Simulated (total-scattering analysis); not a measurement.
# Heating the diamond-type solid solution Si₀.₆₂Ge₀.₃₈: energy and volume

512 atoms of the diamond-type solid solution Si₀.₆₂Ge₀.₃₈ were heated step by step at zero pressure. The method: classical molecular dynamics, Tersoff potential (Tersoff, Phys. Rev. B 39, 5566 (1989)). Each point is an average over 5.2 ps; the energy holds the mean potential energy and 3/2 kT of motion.

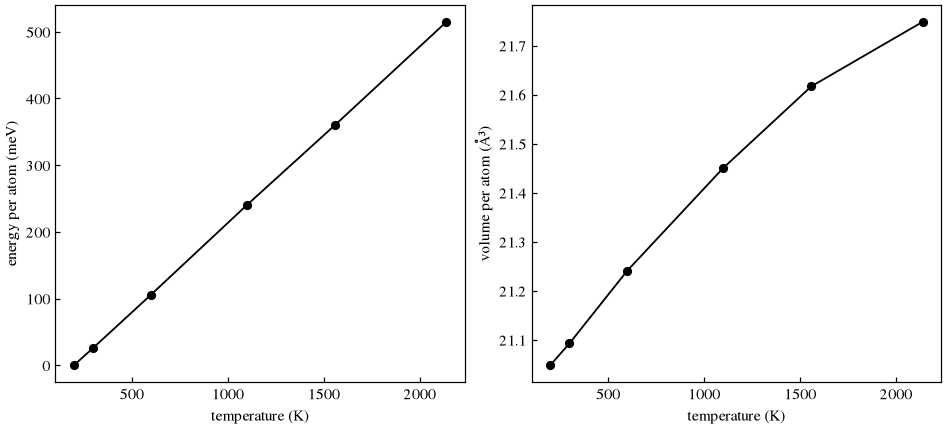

In the crystal the energy rises in a nearly straight line. Up to 600 K its slope is 3.06 k per atom (k is Boltzmann's constant). Classical mechanics gives 3 k for atoms on harmonic springs, half in motion and half in the springs: the rule of Dulong and Petit. Quantum effects, which this run leaves out, would lower it at low temperature. The volume per atom grows with it. A straight line up to 600 K means a linear expansion coefficient of 7.6 × 10⁻⁶ per K (a third of the relative slope of the volume). That is this potential's value, not a measured one. None of the runs shown melted in its few picoseconds. A small perfect crystal without a surface can be heated well beyond its melting point before it melts.

| T (K) | state | energy from the first point (meV/atom) | volume (Å³/atom) |
| --- | --- | --- | --- |
| 200 | crystal | 0.0 | 21.048 |
| 300 | crystal | 25.9 | 21.093 |
| 600 | crystal | 105.4 | 21.240 |
| 1100 | crystal | 240.0 | 21.450 |
| 1560 | crystal | 360.3 | 21.617 |
| 2140 | crystal | 515.1 | 21.749 |

Unless a measurement is named, the values are calculated.

Run time: 40 s on 1 thread of Arm Neoverse V2, shared host (LAMMPS, dynamics of 58500 steps in all, Si319Ge193, 512 atoms).
